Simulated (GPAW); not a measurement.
# Local fields in the response of LiCl

LiCl in the cubic space group Fm3̄m; a = 5.144 Å. The run used PBE in GPAW, with local fields in the random-phase approximation (RPA), on a mesh of 16 × 16 × 16 k-points, with Lorentzian lines of 0.20 eV full width, widened afterwards by a Gaussian of 0.32 eV to dampen the ripples of the k-mesh.

An outer field makes the electrons answer unevenly within the cell, and that unevenness acts back on them. Leaving it out gives the dashed curve.

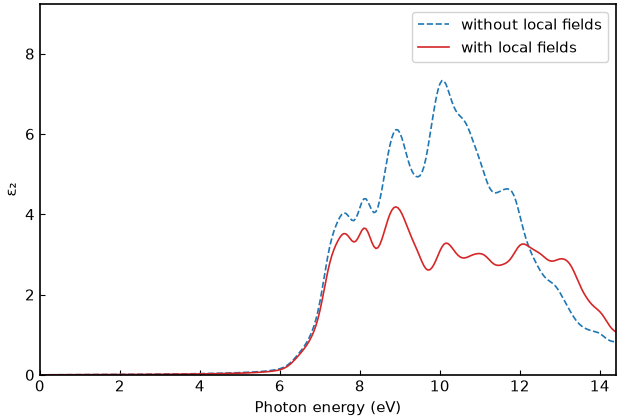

Local fields take the electrons' dielectric constant ε∞ from 3.21 to 2.72, a change of −15.3 %. Below 12.2 eV they shrink the area under ε₂ by 36 %; above it ε₂ grows, so strength moves to higher energies.

Small bumps, above all near the onset, can be left over from the k-mesh. No excitons are included, and in a crystal with so wide a gap they dominate the measured onset. The gap of PBE is as a rule too small: direct transitions that show just above it here may need more energy in the real crystal.

Values given without a source come from calculations.

Measured cost of this study's runs, whether or not they are used above (GPAW, PBE, LiCl, 2 atoms, cutoff 450 eV), all on 1 thread of Arm Neoverse V1, shared host:

| run | k-mesh | local-field cutoff | wall time |
| --- | --- | --- | --- |
| SCF | 8×8×8 | – | 4.4 s |
| states at fixed density | 16×16×16 | – | 53 s |
| dielectric function | 16×16×16 | 60 eV | 8.2 s |

Each time is that of one step. Some steps read the files of earlier runs, which need not all be listed here.
